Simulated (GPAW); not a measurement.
# How the form of the self-energy moves the gap of Cs2O (R-3m)

How much does the gap of Cs2O (R-3m) depend on the approximation to the self-energy?

Method: LDA and many-body steps on it, plane waves, in GPAW 26.7.0.

**1. The structure**

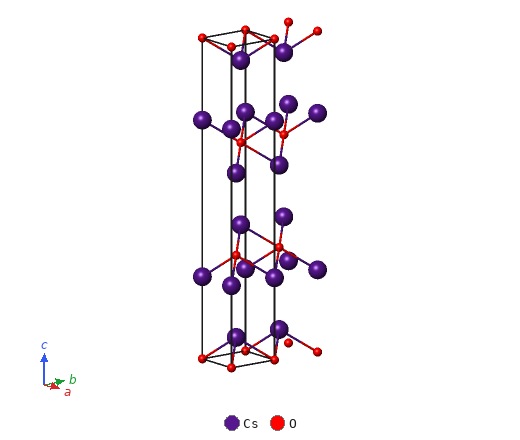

The starting structure, seen slightly off an axis (caesium purple, oxygen red). 1×2×1 cells are drawn. This picture shows the conventional cell, with its axes. Bonds to atoms that aren't drawn are left out. Some periodic images of atoms are drawn too.

As a file:

```
Cs O
1.0
     2.12800    1.22860    6.33000
    -2.12800    1.22860    6.33000
     0.00000   -2.45720    6.33000
Cs O
2 1
Direct
  0.25600 0.25600 0.25600
  0.74400 0.74400 0.74400
  0.00000 0.00000 0.00000
```

The cell and positions come from the Crystallography Open Database and are kept as given unless a step says otherwise. Spin-orbit coupling is left out unless a step names it.

**2. Empty states on the mesh, 4×4×4 mesh, 89 bands**

This step: GPAW 26.7.0; DFT, LDA, plane waves, PAW.

The sums over transitions need many empty states on a uniform mesh; this step solves for them.

Contents of run.py:

```python
import json
import numpy as np
from gpaw.mpi import world
from gpaw import GPAW

calc = GPAW('gs.gpw').fixed_density(kpts={'size': (4, 4, 4), 'gamma': True},
    nbands=103,
    convergence={'bands': 89},
    txt='nscf.txt')
calc.write('full.gpw', mode='all')
res = {}
kpts = calc.get_ibz_k_points()
res['kpts'] = kpts
res['eigenvalues'] = [calc.get_eigenvalues(kpt=k) for k in range(len(kpts))]
res['n_electrons'] = calc.get_number_of_electrons()

if world.rank == 0:
    with open('result.json', 'w') as f:
        json.dump(res, f, default=lambda x: x.tolist())
```

Launch:

```sh
$ mpirun -n 4 gpaw python run.py
```

Numbers of over 12 decimals in the logs are rounded to 6 here.

Log:

```text
Diagonalizing LCAO Hamiltonian
Converting LCAO to pw mode
convergence criteria:
- Maximum integral of absolute [eigenst]ate change: 4e-08 eV^2 / valence electron
maximum number of iterations: 100

SCF iterations
|iter     |     time |      energy | eigst |  dens |
|iter:   1|  |             | +4.11 |       |
|iter:   2|  |             | +2.86 |       |
|iter:   3|  |             | +1.74 |       |
[...]
|iter:  12|  |             | -6.77 |       |
|iter:  13|  |             | -7.34 |       |
|iter:  14|  |             | -7.77c|       |
SCF steps: 14
  __  _  _
 | _ |_)|_||  |
 |__||  | ||/\| - 26.7.0

Input parameters:
  mode=PW(ecut=600.0),
  convergence={'bands': 89},
  gpts=array([40, 40, 40]),
  kpts=MonkhorstPack(size=(4, 4, 4), gamma=True),
  maxiter=100,
  nbands=103,
  occupations=Occupations(name='fermi-dirac', width=0.001, fixmagmom=False),
  parallel={},
  xc=XC(name='LDA')
# Writing to full.gpw (mode='all')
  [... matrices ...]

timing:  # [seconds]
  Total: 0.051  # ━━━━━━━━━━━━━━━━━━━━━━━━━━━━━━━━━━━━━━━━━━━━━━━━━━━━━━━━━━━
```

It took 62 s on 4 MPI ranks of Arm Neoverse V1, shared host; peak memory 1.1 GiB; 4.1 min of CPU time.

Numbers from this step:

```
gap                                                           : 0.9453 eV
k of the valence top                                          : 0.5, 0, 0
k of the conduction bottom                                    : 0, 0, 0
least direct gap                                              : 1.576 eV
k points computed                                             : 13
lowest point of the top converged band, above the valence top : 39.95 eV
```

On this mesh the gap is 0.945 eV.

**3. G0W0, Godby-Needs plasmon pole**

Now the one-shot GW correction: screening in the RPA, then the self-energy of the levels asked for.

This step: G0W0 with a vertex from the rALDA kernel on LDA, plane waves, PAW.

Contents of run.py:

```python
import json
import numpy as np
from gpaw.mpi import world
from gpaw.response.g0w0 import G0W0

gw = G0W0('full.gpw',
    filename='gw',
    kpts=[0, 6],
    bands=(10, 14),
    ecut=50,
    nbands=79,
    integrate_gamma='WS',
    ppa=True,
    xc='rALDA',
    fxc_mode=None,
    fxc_modes=['GWP', 'GWS', 'GWG'],
    do_GW_too=True)
gw.calculate()
res = {mode: {k: v for k, v in r.items() if k != 'sigma_eskwn'}
       for mode, r in gw.all_results.items()}

if world.rank == 0:
    with open('result.json', 'w') as f:
        json.dump(res, f, default=lambda x: x.tolist())
```

Launch:

```sh
$ mpirun -n 4 gpaw python run.py
```

Log:

```text
Using integrator: PointIntegrator
FrequencyGridDescriptor(from 0.000+0.000j to 0.000+27.211j eV, 2 points)
Nonperiodic BCs:  [False False False]
Using integrator: PointIntegrator
FrequencyGridDescriptor(from 0.000+0.000j to 0.000+27.211j eV, 2 points)
Nonperiodic BCs:  [False False False]
  ___  _ _ _
 |   || | | |
 | | || | | |
 |__ ||_____|
 |___|

BZ k-points: Symmetries present (total): 12

  [... matrices ...]
64 k-points: 4 x 4 x 4 Monkhorst-Pack grid + [1/8,1/8,1/8]
13 k-points in the irreducible part of the Brillouin zone
       k-points in crystal coordinates                weights
   0:     0.00000000    0.00000000    0.00000000          1/64
   1:     0.25000000    0.00000000   -0.25000000          6/64
   2:     0.25000000    0.00000000    0.00000000          6/64
   3:     0.25000000    0.25000000   -0.25000000          6/64
   4:     0.25000000    0.25000000    0.00000000          6/64
   5:     0.25000000    0.25000000    0.25000000          2/64
   6:     0.50000000    0.00000000    0.00000000          3/64
   7:     0.50000000    0.25000000   -0.25000000          6/64
   8:     0.50000000    0.25000000    0.00000000         12/64
   9:     0.50000000    0.25000000    0.25000000          6/64
          ...
  12:     0.50000000    0.50000000    0.50000000          1/64

Distributing spins, k-points and bands (1 x 2 x 4) over 4 processes
Number of blocks: 1

Quasi particle states:
k-points (IBZ indices): [0, 6]
Band range: (10, 14)
  [... matrices ...]
Computational parameters:
Plane wave cut-off: 50 eV
Number of bands: 79
Coulomb cutoff: None
Broadening: 0.1 eV

fxc modes: GW, GWG, GWP, GWS
Kernel: rALDA
Using Godby-Needs plasmon-pole approximation:
  Fitting energy: i*E0, E0 = 1.000 Hartree
Summing all q:

Calculating screened Coulomb potential
No Coulomb truncation
FrequencyGridDescriptor(from 0.000+0.000j to 0.000+27.211j eV, 2 points)
Removing empty qpoint cache files...

Calculating chi0 body with:
    Ground state adapter containing:
    Number of spins: 1
    Number of kpoints: 64
    Number of irreducible kpoints: 13
    Number of completely occupied states: 12
    Number of partially occupied states: 12
    Occupied states memory: 11.71875 M / cpu

    Linear response parametrization:
    q_c: [0.0, 0.0, 0.0]
    Number of frequency points: 2
    Planewave cutoff: 50.0
    Number of bands: 79
    Number of planewaves: 85
    Broadening (eta): 1e-06
    comm.size: 4
    kncomm.size: 4
    blockcomm.size: 1

    Memory estimate of potentially large arrays:
        chi0_wGG: 0.220490 M / cpu
Integrating chi0 body.

Symmetries of q_c:
    Direct symmetries (Uq -> q): 12
    Indirect symmetries (TUq -> q): 0
In total 12 allowed symmetries.

  [... matrices ...]
13 groups of equivalent kpoints. 79.6875% reduction.

Integral kind: response function
Integrating chi0 head and wings.

Symmetries of q_c:
    Direct symmetries (Uq -> q): 12
    Indirect symmetries (TUq -> q): 0
In total 12 allowed symmetries.

  [... matrices ...]
13 groups of equivalent kpoints. 79.6875% reduction.

Integral kind: response function wings
Calculating rALDA kernel at 50.0 eV cutoff
q point 0 complete
q point 1 complete
q point 2 complete
q point 3 complete
q point 4 complete
q point 5 complete
[...]
q point 10 complete
q point 11 complete
q point 12 complete

Calculating chi0 body with:
[... the further q-points ...]

Results:
f:      Occupation numbers
eps:     KS-eigenvalues [eV]
vxc:     KS vxc [eV]
exx:     Exact exchange [eV]
sigma:   Self-energies [eV]
dsigma:  Self-energy derivatives
Z:       Renormalization factors
qp:      QP-energies [eV]

k-point 0 (0): (0.000, 0.000, 0.000)                GWP
band       f     eps     vxc     exx   sigma  dsigma       Z      qp
                                                                  GWP
  10   1.000   4.502 -17.801 -22.489   4.905  -0.397   0.716   4.658
  11   1.000   4.502 -17.801 -22.489   4.905  -0.397   0.716   4.658
  12   0.000   6.078  -8.881  -4.831  -3.367  -0.201   0.833   6.647
  13   0.000   8.677 -12.075  -8.025  -2.761  -0.254   0.798   9.705
                                                                  GWS
  10   1.000   4.502 -17.801 -22.489   4.474  -0.329   0.753   4.341
  11   1.000   4.502 -17.801 -22.489   4.474  -0.329   0.753   4.341
[...]
GWG
[...]
GW
[...]
k-point 1 (6): (0.500, 0.000, 0.000)                GWP
band       f     eps     vxc     exx   sigma  dsigma       Z      qp
                                                                  GWP
[...]
GWS
[...]
GWG
[...]
GW
[...]
11   1.000   5.133 -19.029 -23.433   4.472  -0.342   0.745   5.183
  12   0.000   8.026  -9.709  -5.662  -3.055  -0.202   0.832   8.852
  13   0.000   8.347  -9.430  -4.841  -3.415  -0.196   0.836   9.329
```

Elapsed: 24 min, on 4 MPI ranks; peak memory 7.9 GiB; 1.6 h of CPU time.

Numbers from this step:

```
gap with the vertex in the polarisability    : 1.257 eV
gap with the vertex in the self-energy       : 2.244 eV
gap with the vertex in both                  : 1.949 eV
G0W0 gap on the points computed              : 1.620 eV
least direct G0W0 gap on the computed points : 2.355 eV
Z at the valence top                         : 0.7449
Z at the conduction bottom                   : 0.8417
starting gap on the mesh                     : 0.9453 eV
k of the valence top                         : 0.5, 0, 0
k of the conduction bottom                   : 0, 0, 0
```

The gap on the mesh goes from 0.95 eV to 1.62 eV, a correction of +0.67 eV.

**4. G0W0 with rALDA vertex**

run.py, as its differences from that of step 3:

```diff
@@ -9,4 +9,4 @@
     bands=(10, 14),
-    ecut=50,
-    nbands=79,
+    ecut=30,
+    nbands=37,
     integrate_gamma='WS',
@@ -14,5 +14,3 @@
     xc='rALDA',
-    fxc_mode=None,
-    fxc_modes=['GWP', 'GWS', 'GWG'],
-    do_GW_too=True)
+    fxc_mode='GWG')
 gw.calculate()
```

Launch:

```sh
$ mpirun -n 4 gpaw python run.py
```

Log:

```text
Using integrator: PointIntegrator
FrequencyGridDescriptor(from 0.000+0.000j to 0.000+27.211j eV, 2 points)
Nonperiodic BCs:  [False False False]
Using integrator: PointIntegrator
FrequencyGridDescriptor(from 0.000+0.000j to 0.000+27.211j eV, 2 points)
Nonperiodic BCs:  [False False False]
  ___  _ _ _
 |   || | | |
 | | || | | |
 |__ ||_____|
 |___|

BZ k-points: Symmetries present (total): 12

  [... matrices ...]
64 k-points: 4 x 4 x 4 Monkhorst-Pack grid + [1/8,1/8,1/8]
13 k-points in the irreducible part of the Brillouin zone
       k-points in crystal coordinates                weights
   0:     0.00000000    0.00000000    0.00000000          1/64
   1:     0.25000000    0.00000000   -0.25000000          6/64
   2:     0.25000000    0.00000000    0.00000000          6/64
[...]
9:     0.50000000    0.25000000    0.25000000          6/64
          ...
  12:     0.50000000    0.50000000    0.50000000          1/64

Distributing spins, k-points and bands (1 x 2 x 4) over 4 processes
Number of blocks: 1

Quasi particle states:
k-points (IBZ indices): [0, 6]
Band range: (10, 14)
  [... matrices ...]
Computational parameters:
Plane wave cut-off: 30 eV
Number of bands: 37
Coulomb cutoff: None
Broadening: 0.1 eV

fxc modes: GWG
Kernel: rALDA
Using Godby-Needs plasmon-pole approximation:
  Fitting energy: i*E0, E0 = 1.000 Hartree
Summing all q:

Calculating screened Coulomb potential
No Coulomb truncation
FrequencyGridDescriptor(from 0.000+0.000j to 0.000+27.211j eV, 2 points)
Removing empty qpoint cache files...

Calculating chi0 body with:
    Ground state adapter containing:
    Number of spins: 1
    Number of kpoints: 64
    Number of irreducible kpoints: 13
    Number of completely occupied states: 12
    Number of partially occupied states: 12
    Occupied states memory: 11.71875 M / cpu

    Linear response parametrization:
    q_c: [0.0, 0.0, 0.0]
    Number of frequency points: 2
    Planewave cutoff: 30.0
    Number of bands: 37
    Number of planewaves: 29
    Broadening (eta): 1e-06
    comm.size: 4
    kncomm.size: 4
    blockcomm.size: 1

    Memory estimate of potentially large arrays:
        chi0_wGG: 0.025665 M / cpu
Integrating chi0 body.

Symmetries of q_c:
    Direct symmetries (Uq -> q): 12
    Indirect symmetries (TUq -> q): 0
In total 12 allowed symmetries.

  [... matrices ...]
13 groups of equivalent kpoints. 79.6875% reduction.

Integral kind: response function
Integrating chi0 head and wings.

Symmetries of q_c:
    Direct symmetries (Uq -> q): 12
    Indirect symmetries (TUq -> q): 0
In total 12 allowed symmetries.

  [... matrices ...]
13 groups of equivalent kpoints. 79.6875% reduction.

Integral kind: response function wings
Calculating rALDA kernel at 30.0 eV cutoff
q point 0 complete
q point 1 complete
q point 2 complete
[...]
q point 11 complete
q point 12 complete

Calculating chi0 body with:
[... the further q-points ...]

Results:
f:      Occupation numbers
eps:     KS-eigenvalues [eV]
vxc:     KS vxc [eV]
exx:     Exact exchange [eV]
sigma:   Self-energies [eV]
dsigma:  Self-energy derivatives
Z:       Renormalization factors
qp:      QP-energies [eV]

k-point 0 (0): (0.000, 0.000, 0.000)                GWG
band       f     eps     vxc     exx   sigma  dsigma       Z      qp
                                                                  GWG
  10   1.000   4.502 -17.801 -22.489   4.732  -0.369   0.730   4.535
  11   1.000   4.502 -17.801 -22.489   4.732  -0.369   0.730   4.535
  12   0.000   6.078  -8.881  -4.831  -2.567  -0.168   0.856   7.348
[...]
k-point 1 (6): (0.500, 0.000, 0.000)                GWG
band       f     eps     vxc     exx   sigma  dsigma       Z      qp
                                                                  GWG
[...]
12   0.000   8.026  -9.709  -5.662  -2.442  -0.180   0.847   9.387
  13   0.000   8.347  -9.430  -4.841  -2.758  -0.177   0.850   9.903
```

Elapsed: 2.4 min, on 4 MPI ranks; peak memory 3.9 GiB; 9.5 min of CPU time.

Numbers from this step:

```yaml
quasiparticle_gap_on_the_points_computed: 2.121 eV
least_direct_quasiparticle_gap_on_the_computed_points: 2.814 eV
z_at_the_valence_top: 0.7413
z_at_the_conduction_bottom: 0.8564
starting_gap_on_the_mesh: 0.9453 eV
k_of_the_valence_top: 0.5, 0, 0
k_of_the_conduction_bottom: 0, 0, 0
```

Against G0W0 in GPAW (4×4×4 mesh, 79 bands, screening to 50 eV, Godby-Needs plasmon pole), the gap moves by +0.501 eV.

**5. Side by side**

Times are wall times on 4 MPI ranks of Arm Neoverse V1, shared host, good to a factor of about two.

```tsv
run	mesh	bands	screening cutoff (eV)	DFT gap (eV)	gap on the mesh (eV)	direct (eV)	time
G0W0, Godby-Needs plasmon pole	4×4×4	79	50	0.945	1.620	2.355	24 min
G0W0 with rALDA vertex	4×4×4	37	30	0.945	2.121	2.814	2.4 min
```

**6. Summary of results**

```yaml
g0w0_godby_needs_plasmon_pole: 1.620 eV
g0w0_with_ralda_vertex: 2.121 eV
known_limits: not at the basis limit; no spin-orbit coupling
```

**Reading.** G0W0 with rALDA vertex: +0.501 eV against G0W0, Godby-Needs plasmon pole, at other bands or cutoff, so not like for like. With the rALDA kernel as a vertex the gap is 1.26 eV (in the polarisability), 2.24 eV (in the self-energy) and 1.95 eV (in both), against 1.62 eV without. Bands and cutoff are finite, so the gap is not at the basis limit. The miss can reach some tenths of an eV and take either sign; the mesh is an error of its own. These stock PAW sets were not made for GW. In the G0W0 runs levels were corrected at 2 k points alone, so a gap called «on the mesh» is the least over those, and an edge elsewhere would be missed. Mesh or cutoff lie under what a gap needs, so these runs test behaviour and cost; their gaps are not to be quoted. The many-body steps are scalar-relativistic: spin-orbit coupling is not in them.

[Paths, hosts, dates, memory and timing lines, banners, echoed tables and standing remarks are left out of the program output.]

[Logs are printed without paths, hosts, clocks, repeated set-up lines and the standing remarks that a program may print on its own settings, such as how far it seeks lower states.]

[Runs of the session that timed out or met a known fault of the program may be left out.]

[Hosts, paths, dates, database ids (printed as entryN), source tags and the programs' standing remarks are cut or masked in the printed files.]
